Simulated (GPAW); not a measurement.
# Optical spectrum of Zn2CdN2, level by level, part 2 of 2

Settings are changed, step by step, from a base run on Zn2CdN2.

GPAW 26.7.0; DFT, LDA, plane-wave PAW (GPAW data sets), scalar-relativistic, RPA, optical limit.

So far: Bands for the response; Dielectric function, RPA; ALDA kernel; One more variant; Local-field cutoff, 130 eV; Fewer bands.

### Step 7. Fewer bands (continued)

The runs together. The Im ε by photon energy; read off at these points:

| photon energy (eV) | base run | fewer bands |
| --- | --- | --- |
| 1.0 | 4.39 | 4.38 |
| 1.4 | 5.89 | 5.88 |
| 2.0 | 6.74 | 6.72 |
| 3.0 | 11.1 | 11.1 |
| 4.0 | 8.01 | 7.96 |
| 5.0 | 4.36 | 4.34 |
| 6.0 | 3.82 | 3.81 |
| 7.0 | 5.81 | 5.81 |
| 8.0 | 6.49 | 6.56 |
| 8.5 | 6.77 | 6.96 |
| 9.0 | 6.27 | - |
| 10.0 | 3.53 | - |
| 11.0 | 2.58 | - |
| 12.0 | 1.69 | - |
| 13.0 | 1.57 | - |
| 14.0 | 1.10 | - |
| 15.0 | 0.836 | - |
| 16.0 | 0.790 | - |
| 17.0 | 0.599 | - |
| 18.0 | 0.653 | - |
| 19.0 | 0.498 | - |
| 20.0 | 0.491 | - |
| 21.0 | 0.425 | - |
| 22.0 | 0.413 | - |
| 23.0 | 0.391 | - |

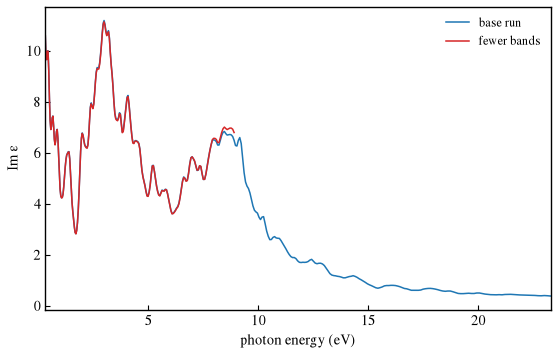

Im ε, plotted against photon energy.

### Step 8. Coarser mesh, 6×6×6

The spectrum is a sum over the zone, so the mesh is the first thing to converge.

This step: DFT, LDA, plane-wave PAW (GPAW data sets), scalar-relativistic, bands at fixed density (GPAW 26.7.0).

nscf.py reads:

```python
from ase.dft.bandgap import bandgap
from gpaw import GPAW, FermiDirac

calc = GPAW('gs.gpw').fixed_density(kpts={'size': (6, 6, 6), 'gamma': True}, nbands=53, convergence={'bands': 47},
                                    occupations=FermiDirac(0.05), txt='nscf.txt')
print('gap (eV)', bandgap(calc, output=None)[0])
print('direct gap (eV)', bandgap(calc, direct=True, output=None)[0])
calc.write('full.gpw', mode='all')
```

Started as:

```console
> OMP_NUM_THREADS=1 python nscf.py
```

Numbers of over 12 decimals in the logs are rounded to 6 here.

What it wrote:

```text
Diagonalizing LCAO Hamiltonian
Converting LCAO to pw mode
convergence criteria:
- Maximum integral of absolute [eigenst]ate change: 4e-08 eV^2 / valence electron
maximum number of iterations: 150

SCF iterations
|iter     |      energy | eigst |  dens |
|iter:   1||             | +2.75 |       |
|iter:   2||             | +2.01 |       |
|iter:   3||             | +1.50 |       |
[...]
|iter:  16||             | -6.37 |       |
|iter:  17||             | -6.97 |       |
|iter:  18||             | -7.55c|       |
SCF steps: 18
  __  _  _
 | _ |_)|_||  |
 |__||  | ||/\| - 26.7.0

Versions:
  Python: 3.12.14
  ASE:    3.29.0
  Numpy:  2.5.5
  Scipy:  1.18.1
  Libxc:  7.0.0

Input parameters:
  mode=PW(ecut=500.0),
  convergence={'bands': 47},
  gpts=array([18, 18, 32]),
  kpts=MonkhorstPack(size=(6, 6, 6), gamma=True),
  maxiter=150,
  nbands=53,
  occupations=Occupations(name='fermi-dirac', width=0.05, fixmagmom=False),
  parallel={},
  xc=XC(name='LDA')

--- standard output ---
gap (eV) 0.0
direct gap (eV) 0.0
```

Wall time 2.9 min (1 thread of Arm Neoverse V1, shared host); peak memory 0.29 GiB.

### Step 9. Dielectric function on the coarser mesh, 6×6×6

A change of the response mesh tests the sum over the zone.

This step: DFT, LDA, plane-wave PAW (GPAW data sets), scalar-relativistic, RPA, optical limit (GPAW 26.7.0).

df.py reads:

```python
from gpaw.response.df import DielectricFunction

df = DielectricFunction('full.gpw', frequencies={'type': 'nonlinear', 'domega0': 0.03, 'omega2': 8},
                        ecut=50,
                        eta=0.1,
                        nbands=47,
                        rate=0.05,
                        txt='df.txt')
for direction in ['x']:
    df.get_dielectric_function(xc='RPA', direction=direction, filename=f'df_{direction}.csv')
```

Started as:

```console
> OMP_NUM_THREADS=1 python df.py
```

What it wrote:

```text
Using integrator: PointIntegrator
NonLinearFrequencyDescriptor(from 0.000 to 42.001 eV, 442 points)
Nonperiodic BCs:  [False False False]
Using integrator: PointIntegrator
NonLinearFrequencyDescriptor(from 0.000 to 42.001 eV, 442 points)
Nonperiodic BCs:  [False False False]
Using integrator: PointIntegrator

Calculating chi0 body with:
    Ground state adapter containing:
    Number of spins: 1
    Number of kpoints: 216
    Number of irreducible kpoints: 68
    Number of completely occupied states: 19
    Number of partially occupied states: 24

[...]
Integral kind: spectral function wings

Calculating drude chi0 with:
    Number of frequency points:442
    Plasma frequency decay rate: 0.05 eV

    Ground state adapter containing:
    Number of spins: 1
    Number of kpoints: 216
    Number of irreducible kpoints: 68
    Number of completely occupied states: 19
    Number of partially occupied states: 24

Symmetries of q_c:
    Direct symmetries (Uq -> q): 4
    Indirect symmetries (TUq -> q): 0
In total 4 allowed symmetries.

68 groups of equivalent kpoints. 68.518519% reduction.

Integral kind: intraband
Plasma frequency:
[[0.24+0.j   0.  -0.25j 0.  +0.j  ]
 [0.  -0.25j 0.36+0.j   0.  +0.j  ]
 [0.  +0.j   0.  +0.j   2.44+0.j  ]]
```

Elapsed: 27 s, on 1 thread; peak memory 0.31 GiB.

The sum runs over mesh points 0.35 Å⁻¹ apart with no interpolation, so peaks are partly noise of the mesh, and the Drude plasma energy, a sum over the Fermi surface, isn't converged.

The Im ε has structure finer than the step of the table below, so its rows give means over 1 eV, whole bins alone (the curve runs from 0.305 to 23.3 eV). Peaks (eV: height): base run 1.4: 6.04, 3.0: 11.2, 4.1: 8.24, 8.5: 6.83; dielectric function on the coarser mesh, 6×6×6 0.8: 14.1, 1.2: 10.3, 2.9: 13.1, 4.0: 9.20, 7.2: 6.36, 9.2: 7.87.

The runs together. The Im ε by photon energy; means over each step:

| photon energy (eV) | base run | dielectric function on the coarser mesh, 6×6×6 |
| --- | --- | --- |
| 1 | 5.87 | 8.36 |
| 2 | 5.58 | 6.62 |
| 3 | 9.68 | 10.4 |
| 4 | 7.18 | 7.71 |
| 5 | 5.06 | 4.96 |
| 6 | 4.13 | 4.07 |
| 7 | 5.31 | 5.34 |
| 8 | 6.17 | 5.97 |
| 9 | 6.20 | 6.51 |
| 10 | 3.62 | 3.61 |
| 11 | 2.44 | 2.36 |
| 12 | 1.76 | 1.78 |
| 13 | 1.48 | 1.48 |
| 14 | 1.13 | 1.08 |
| 15 | 0.856 | 0.910 |
| 16 | 0.763 | 0.702 |
| 17 | 0.629 | 0.665 |
| 18 | 0.632 | 0.669 |
| 19 | 0.512 | 0.487 |
| 20 | 0.470 | 0.466 |
| 21 | 0.429 | 0.417 |
| 22 | 0.416 | 0.441 |

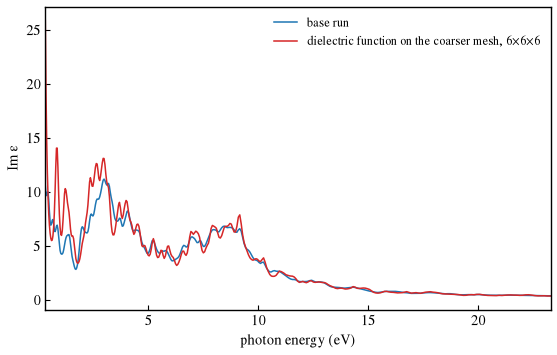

Im ε against photon energy.

### Step 10. Outcome

What this shows: The carriers' damping of 0.05 eV is typed, not computed; it shapes the response at the lowest energies. The curves end at 23 eV, about where the summed bands run out. In this version of GPAW the matrix elements of the optical limit are incomplete, which can lower ε − 1 by up to a tenth where first-row anions or d states rule, and shift it by more in d metals. GPAW's carrier term has the form −ωp²/(ω + i·rate)², which damps like twice the rate and fails at low energy, so the curves leave the lowest energies out. In the base run the sum runs over mesh points 0.17 Å⁻¹ apart with no interpolation, so peaks are partly noise of the mesh, and the Drude plasma energy, a sum over the Fermi surface, isn't converged.

[Machine, clock and banner lines and Python warnings are left out of the logs.]

[Logs are printed without paths, hosts, clocks, repeated set-up lines and the standing remarks that a program may print on its own settings, such as how far it seeks lower states.]

[Hosts, paths, dates, database ids (printed as entryN), source tags and the programs' standing remarks are cut or masked in the printed files.]
